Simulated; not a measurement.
# Collinear magnetic orders of hypothetical GdB2Ru, part 2 of 2

A self-consistent run ends on one state, which hangs on the start. Several orders of hypothetical GdB2Ru are therefore started and their energies compared.

Plane-wave spin-polarised DFT; first run at PBE with U = 6 eV on Gd f; each input names its own settings.

So far: Set-up; Coarse relaxation; Relaxation.

In doubt: couplings from runs with rigid moments are approximate, which bears on exchange couplings and what follows from them.

### Step 4. Run 1 (ferro +)

Level of this step: PBE with U = 6 eV on Gd f; plane-wave spin-polarised DFT, collinear, default PAW files, self-consistent single point.

A self-consistent run from these starting moments shows which magnetic state they lead to.

All moments start parallel, the simplest order.

File input.yaml:

```yaml
crystal:
  lattice:
    - [3.89810123, 0.0, 0.0]
    - [0.0, 2.46297486, 3.17219407]
    - [0.0, -2.46297486, 3.17219407]
  atoms:
    - { symbol: Gd, position: [0.0, 0.98745144, 0.98745144], spin: 7.0 }
    - { symbol: Ru, position: [0.5, 0.39451281, 0.39451281] }
    - { symbol: B, position: [0.5, 0.5282732, 0.87476005] }
    - { symbol: B, position: [0.5, 0.87476005, 0.5282732] }
magnetization:
  spin_polarized: true
kpoints:
  mp_grid: { grid: [10, 10, 10] }
hamiltonian:
  xc: pbe
  hubbard:
    sites: [{ species: Gd, l: f, u_eff: 6.0 }]
    projectors: ortho-atomic
scf:
  occupations: { method: fermi_dirac, width: 0.1 }
checkpoint:
  write: ground.run
  compress: false
  write_wavefunctions: false
  write_every: 100000
```

Started as:

```sh
$ dft run input.yaml --threads 2 --pin off --max-ram 5120MiB --backend cpu --events-out ev --progress --plain --runs-dir out
```

Numbers of over 12 decimals in the logs are rounded to 6 here.

The program printed:

```text
[...]
Crystal: 4 atoms, lattice volume = 60.912 Å³
Basis set: ecut = 420 eV, 1203 PW (Γ)
Bands: 29, of which v1, the nominal top of the filled ones, is band 20 counted from 1 (19 counted from 0)
Symmetry: 4 space group operations
[...]
k-points: 186 of 1000 (time reversal used)
[...]
Starting moments: Σ|m| = 7 μB on 1 of 4 sites
[...]
SCF iter   1: F=—  HF=-15529.665594 eV  |F-HF|=—  |Δ(HF+E_count)|=         —  Δρ=1.10e-1 (↑1.05e-1 ↓1.10e-1)  dr2=4.54e1  dr2_m=2.74e-1  M=7.020 μB ∫|m|=7.150 μB  β_m=0.30  ethr=3.10e-3  ⟨swp⟩=5.9  Hψ=40497  notcnv=0
[...]
SCF iter  12: F=-15523.640356 eV  HF=-15523.640356 eV  |F-HF|=5.59e-9  |Δ(HF+E_count)|=   1.10e-8  Δρ=3.31e-6 (↑1.62e-6 ↓3.31e-6)  dr2=1.17e-8  dr2_m=1.29e-9  M=7.180 μB ∫|m|=7.242 μB  ethr=8.41e-11  ⟨swp⟩=1.6  Hψ=30322  notcnv=0
SCF 1 converged in 12 iterations: F = -15523.640356 eV  dr2 = 1.17e-8
[...]
SCF converged after 12 iterations
Magnetization: 7.1800 μB (23.5900 up, 16.4100 down)
Absolute magnetization: 7.2439 μB (∫|ρ↑−ρ↓|, with the PAW one-centre terms)
[...]
Per-site moments (μB) at R_I (Å): [(7.018468, 1.153375), (-0.0036827, 0.834233), (-0.00354781, 0.704045), (-0.00354781, 0.704045)]
Free energy (F): -15523.640356 eV
[...]
Internal energy: -15523.554598 eV  (E = F + TS)
E sigma→0 (E₀):  -15523.597477 eV
Entropy (-TS):   -0.085758 eV (-21.439 meV/atom)
Fermi energy:    13.503493 eV
[...]
Occupation matrices written to <dir>
```

The job ended after 53 s (2 threads of Arm Neoverse V1, shared host; peak memory 0.97 GiB).

Reading the cycles: dr2 is the Hartree energy of the density residual (eV), the measure of convergence; HF is the Harris–Foulkes estimate of the energy, which meets the free energy F at convergence.

Site moment by atom:

```tsv
atom	site moment (μB)
Gd1	7.02
Ru2	0.00
B3	0.00
B4	0.00
```

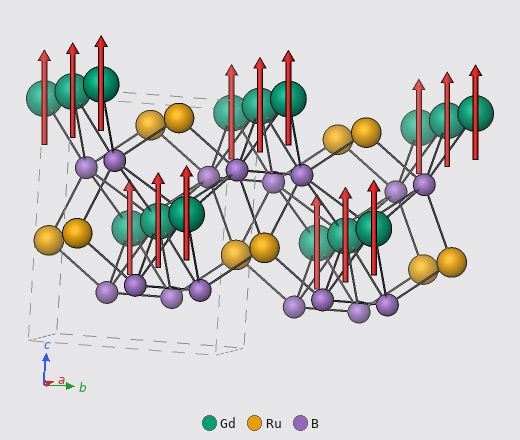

Site moment as arrows, the longest 7.02 μB. Up and down stand for the sign. Arrows give size and sign along the axis of quantisation, drawn up and down the page. 2×2×1 conventional cells are drawn. Some periodic images of atoms are drawn too.

The run ends ferromagnetic, with moments up to 7.02 μB.

### Step 5. Order 2, typed as antiferro q=(1/2,0,1/2) +−

Wavevectors q are in fractions of the reciprocal vectors of the first cell as typed.

Now an order with opposed moments, at the same cutoff and smearing.

The cell is doubled to 8 atoms to hold this order.

input.yaml, the sections that differ from step 4:

```yaml
crystal:
  lattice:
    - [7.79620246, 0.0, 0.0]
    - [0.0, 2.46297486, 3.17219407]
    - [3.89810123, -2.46297486, 3.17219407]
  atoms:
    - { symbol: Gd, position: [0.50627428, 0.98745144, 0.98745144], spin: 7.0 }
    - { symbol: Gd, position: [0.00627428, 0.98745144, 0.98745144], spin: -7.0 }
    - { symbol: Ru, position: [0.052743595, 0.39451281, 0.39451281] }
    - { symbol: Ru, position: [0.552743595, 0.39451281, 0.39451281] }
    - { symbol: B, position: [0.812619975, 0.5282732, 0.87476005] }
    - { symbol: B, position: [0.312619975, 0.5282732, 0.87476005] }
    - { symbol: B, position: [0.9858634, 0.87476005, 0.5282732] }
    - { symbol: B, position: [0.4858634, 0.87476005, 0.5282732] }
kpoints:
  mp_grid: { grid: [5, 10, 10] }
# magnetization, hamiltonian, scf, checkpoint: as in step 4
```

The program printed:

```text
[...]
Crystal: 8 atoms, lattice volume = 121.824 Å³
Basis set: ecut = 420 eV, 2395 PW (Γ)
Bands: 57, of which v1, the nominal top of the filled ones, is band 40 counted from 1 (39 counted from 0)
Symmetry: 2 space group operations
[...]
k-points: 156 of 500 (time reversal used)
[...]
Starting moments: Σ|m| = 14 μB on 2 of 8 sites
Starting magnetic order: antiferromagnet; a translation exchanges its spin sublattices: spin-degenerate at every k-point
[...]
SCF iter   1: F=—  HF=-31059.336023 eV  |F-HF|=—  |Δ(HF+E_count)|=         —  Δρ=1.07e-1 (↑1.07e-1 ↓1.07e-1)  dr2=9.10e1  dr2_m=5.51e-1  M=0.000 μB ∫|m|=14.301 μB  β_m=0.30  ethr=3.10e-3  ⟨swp⟩=6.0  Hψ=30635  notcnv=0  defer=60
[...]
SCF iter  12: F=-31047.281798 eV  HF=-31047.281798 eV  |F-HF|=2.61e-8  |Δ(HF+E_count)|=   2.16e-8  Δρ=2.67e-6 (↑2.67e-6 ↓2.67e-6)  dr2=3.95e-8  dr2_m=3.55e-11  M=0.000 μB ∫|m|=14.465 μB  ethr=1.05e-10  ⟨swp⟩=1.9  Hψ=25046  notcnv=0
SCF 1 converged in 12 iterations: F = -31047.281798 eV  dr2 = 3.95e-8
[...]
SCF converged after 12 iterations
Magnetization: 0.0000 μB (40.0000 up, 40.0000 down)
Absolute magnetization: 14.4678 μB (∫|ρ↑−ρ↓|, with the PAW one-centre terms)
[...]
Per-site moments (μB) at R_I (Å): [(7.019388, 1.153375), (-7.019388, 1.153375), (1.178572553321913e-16, 0.834233), (-1.5265972237968298e-17, 0.834233), (1.5164141837787713e-16, 0.704045), (-2.853631065717255e-16, 0.704045), (3.4950315511061574e-16, 0.704045), (-3.3831736642896554e-16, 0.704045)]
Free energy (F): -31047.281798 eV
[...]
Internal energy: -31047.106782 eV  (E = F + TS)
E sigma→0 (E₀):  -31047.194290 eV
Entropy (-TS):   -0.175016 eV (-21.877 meV/atom)
Fermi energy:    13.500442 eV
[...]
Occupation matrices written to <dir>
```

Wall time 1.9 min (2 threads); peak memory 1.8 GiB.

Site moment by atom:

```tsv
atom	site moment (μB)
Gd1	7.02
Gd2	-7.02
Ru3	0.00
Ru4	0.00
B5	0.00
B6	0.00
B7	0.00
B8	0.00
```

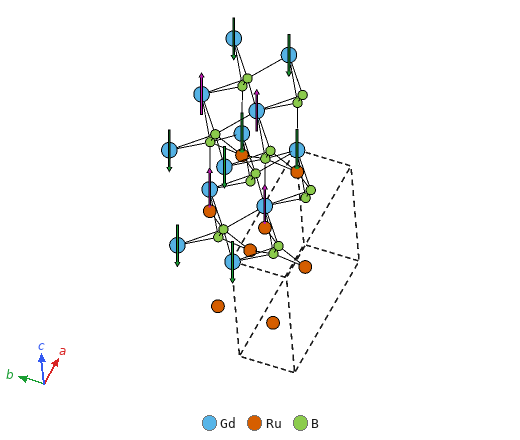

Site moment as arrows, the longest 7.02 μB. Up and down stand for the sign. Arrows give size and sign along the axis of quantisation, drawn up and down the page. The two directions have two colours. Bonds to atoms that aren't drawn are left out. 1×2×2 cells are drawn. Some periodic images of atoms are drawn too.

The run ends antiferromagnetic, with moments up to 7.02 μB, 0.136 meV an atom below the first run in free energy.

### Step 6. Run 3 (antiferro q=(0,1/2,1/2) +−)

A self-consistent run from these starting moments shows which magnetic state they lead to.

This order needs a doubled cell of 8 atoms.

This run holds the same structure in another cell (a 7.796 → 3.898 Å, b 4.016 → 8.032 Å, c 5.597 → 6.344 Å, α 79.8 → 37.8°, β 45.9 → 90.0°).

input.yaml, the sections that differ from step 5:

```yaml
crystal:
  lattice:
    - [3.89810123, 0.0, 0.0]
    - [0.0, 4.92594972, 6.34438814]
    - [0.0, 0.0, 6.34438814]
  atoms:
    - { symbol: Gd, position: [0.0, 0.0, 0.98745144], spin: 7.0 }
    - { symbol: Gd, position: [0.0, 0.5, 0.98745144], spin: -7.0 }
    - { symbol: Ru, position: [0.5, 0.0, 0.39451281] }
    - { symbol: Ru, position: [0.5, 0.5, 0.39451281] }
    - { symbol: B, position: [0.5, 0.826756575, 0.87476005] }
    - { symbol: B, position: [0.5, 0.326756575, 0.87476005] }
    - { symbol: B, position: [0.5, 0.173243425, 0.5282732] }
    - { symbol: B, position: [0.5, 0.673243425, 0.5282732] }
kpoints:
  mp_grid: { grid: [10, 5, 10] }
# magnetization, hamiltonian, scf, checkpoint: as in step 5
```

The program printed:

```text
[...]
Crystal: 8 atoms, lattice volume = 121.824 Å³
Basis set: ecut = 420 eV, 2413 PW (Γ)
Bands: 57, of which v1, the nominal top of the filled ones, is band 40 counted from 1 (39 counted from 0)
Symmetry: 4 space group operations
[...]
k-points: 108 of 500 (time reversal used)
[...]
Starting moments: Σ|m| = 14 μB on 2 of 8 sites
[...]
Per-site moments (μB) at R_I (Å): [(7.016083, 1.153375), (-7.016083, 1.153375), (0.012412, 0.834233), (-0.012412, 0.834233), (0.00306263, 0.704045), (-0.00306263, 0.704045), (0.00306263, 0.704045), (-0.00306263, 0.704045)]
Free energy (F): -31047.280264 eV
[...]
Internal energy: -31047.105206 eV  (E = F + TS)
E sigma→0 (E₀):  -31047.192735 eV
Entropy (-TS):   -0.175058 eV (-21.882 meV/atom)
Fermi energy:    13.497095 eV
[...]
Occupation matrices written to <dir>
[key lines of the parts left out:]
SCF converged after 12 iterations
Magnetization: 0.0000 μB (40.0000 up, 40.0000 down)
```

Run time: 71 s. Hardware: 2 threads; peak memory 1.3 GiB; 2.3 min of CPU time.

Site moment by atom:

```tsv
atom	site moment (μB)
Gd1	7.02
Gd2	-7.02
Ru3	0.01
Ru4	-0.01
B5	0.00
B6	0.00
B7	0.00
B8	0.00
```

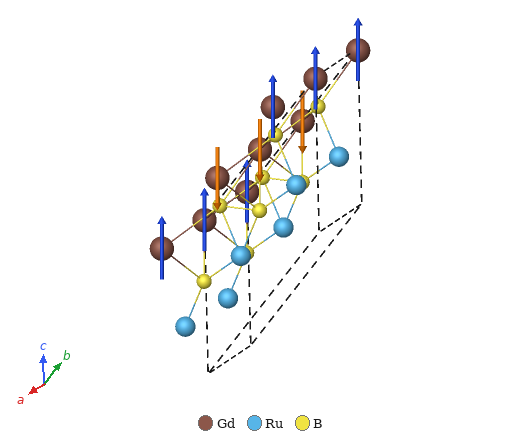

Site moment as arrows, the longest 7.02 μB. Up and down stand for the sign. Arrows give size and sign along the axis of quantisation, drawn up and down the page. The two directions have two colours. 2×1×1 cells are drawn. Some periodic images of atoms are drawn too.

The run ends antiferromagnetic, with moments up to 7.02 μB, 0.0559 meV an atom above the first run in free energy.

### Step 7. Order 4, typed as antiferro q=(1/2,0,0) +−

The cell is doubled to 8 atoms to hold this order.

This run holds the same structure in another cell (a 3.898 → 7.796 Å, b 8.032 → 4.016 Å, c 6.344 → 4.016 Å, α 37.8 → 75.7°).

input.yaml, the sections that differ from step 6:

```yaml
crystal:
  lattice:
    - [7.79620246, 0.0, 0.0]
    - [0.0, 2.46297486, 3.17219407]
    - [0.0, -2.46297486, 3.17219407]
  atoms:
    - { symbol: Gd, position: [0.0, 0.98745144, 0.98745144], spin: 7.0 }
    - { symbol: Gd, position: [0.5, 0.98745144, 0.98745144], spin: -7.0 }
    - { symbol: Ru, position: [0.25, 0.39451281, 0.39451281] }
    - { symbol: Ru, position: [0.75, 0.39451281, 0.39451281] }
    - { symbol: B, position: [0.25, 0.5282732, 0.87476005] }
    - { symbol: B, position: [0.75, 0.5282732, 0.87476005] }
    - { symbol: B, position: [0.25, 0.87476005, 0.5282732] }
    - { symbol: B, position: [0.75, 0.87476005, 0.5282732] }
kpoints:
  mp_grid: { grid: [5, 10, 10] }
# magnetization, hamiltonian, scf, checkpoint: as in step 6
```

The program printed:

```text
[...]
Crystal: 8 atoms, lattice volume = 121.824 Å³
Basis set: ecut = 420 eV, 2389 PW (Γ)
Bands: 57, of which v1, the nominal top of the filled ones, is band 40 counted from 1 (39 counted from 0)
Symmetry: 4 space group operations
[...]
k-points: 93 of 500 (time reversal used)
[...]
Starting moments: Σ|m| = 14 μB on 2 of 8 sites
[...]
Free energy (F): -31047.275954 eV
[...]
Internal energy: -31047.101061 eV  (E = F + TS)
E sigma→0 (E₀):  -31047.188507 eV
Entropy (-TS):   -0.174893 eV (-21.862 meV/atom)
Fermi energy:    13.500155 eV
[...]
Occupation matrices written to <dir>
[key lines of the parts left out:]
SCF converged after 12 iterations
Magnetization: 0.0000 μB (40.0000 up, 40.0000 down)
```

It took 67 s on 2 threads; peak memory 1.2 GiB.

The run ends antiferromagnetic, with moments up to 7.01 μB, 0.595 meV an atom above the first run in free energy.

### Step 8. The states side by side

Lowest of the starts tried; no proof of the ground state. Ranking, by row:

```tsv
typed order	final state	order kept	energy over the lowest (meV an atom)	energy (meV a magnetic atom)	largest moment (μB)	net moment (μB a cell)	atoms
antiferro q=(1/2,0,1/2) +-	antiferromagnetic	yes	0	0	7.019	0	8
ferro +	ferromagnetic	yes	0.136	0.543	7.018	7.18	4
antiferro q=(0,1/2,1/2) +-	antiferromagnetic	yes	0.192	0.767	7.016	0	8
antiferro q=(1/2,0,0) +-	antiferromagnetic	yes	0.731	2.922	7.013	0	8
```

### Step 9. Against a Heisenberg model

Couplings from a run on the lowest state (rigid moments), for some of the shells:

```tsv
pair	distance (Å)	mean J (meV)	range within the shell (meV)
Gd–Gd	3.90	-0.198	0
Gd–Gd	4.02	-0.0801	0.038
Gd–Gd	4.93	-0.0733	0
Gd–Gd	5.60	0.0665	0
Gd–Gd	6.28	0.163	0
Gd–Gd	6.34	0.0518	0
Gd–Gd	7.45	0.00877	0
Gd–Gd	7.80	0.0353	0
```

With E = −Σ J e·e over ordered pairs, summed pair by pair out to 11.69 Å, the orders cost (meV a magnetic atom):

```tsv
typed order	self-consistent	from the couplings
antiferro q=(1/2,0,1/2) +-	0.0	0.0
ferro +	0.5	0.7
antiferro q=(0,1/2,1/2) +-	0.8	1.0
antiferro q=(1/2,0,0) +-	2.9	2.3
```

### Step 10. Summary of results

| Item | Value |
| --- | --- |
| lowest state found | antiferromagnetic (typed antiferro q=(1/2,0,1/2) +−) |
| largest site moment in that state | 7.02 μB |
| net moment a cell in that state | 0 μB |
| next state | ferromagnetic, 0.543 meV a magnetic atom higher |

In words: Of the runs that finished, the antiferromagnetic state from the start «antiferro q=(1/2,0,1/2) +−» lies lowest, with moments up to 7.02 μB, 0.54 meV a magnetic atom below the next, a ferromagnetic state. The two lowest states lie so close that the mesh, the functional or spin–orbit coupling could swap them. The moments on Gd change by no more than 1 % between the orders, so they keep their size. A coupling run on the lowest state with moments reads a negative rotation (-0.39 meV a cell at q = (0.00, 0.30, 0.20) of its cell, a point of a coarse mesh), so another order, collinear or not, may lie lower; for orders in the ranking the self-consistent energies outweigh this reading. The couplings rank the orders as the self-consistent runs do; the largest miss is 0.613 meV, on an order at 2.92 meV. The smearing matters: by the energies extrapolated to zero width, «ferro +» would come first. These are free energies at a smearing of 0.1 eV. Over both relaxations the volume changed by +12.8 %. The shortest Gd–Gd distance went from 3.78 to 3.90 Å.

**Limits.** Only free energies at a smearing of 0.1 eV are compared; with states at the Fermi level the differences shift at zero width. Only the starts of this study were tried, which is no proof of the ground state: further patterns and wavevectors are not in the ranking. The 4f shell is half filled, so it carries no orbital moment to first order.

[Logs and program files are shortened in this print: banners, set-up blocks, solver, clock and traceback lines can be left out without a mark of their own.]

[Logs are printed without paths, hosts, clocks, repeated set-up lines and the standing remarks that a program may print on its own settings, such as how far it seeks lower states.]

[Hosts, paths, dates, database ids (printed as entryN), source tags and the programs' standing remarks are cut or masked in the printed files.]

[Where a cell is said to come from a database of computed structures, the database is the Materials Project.]
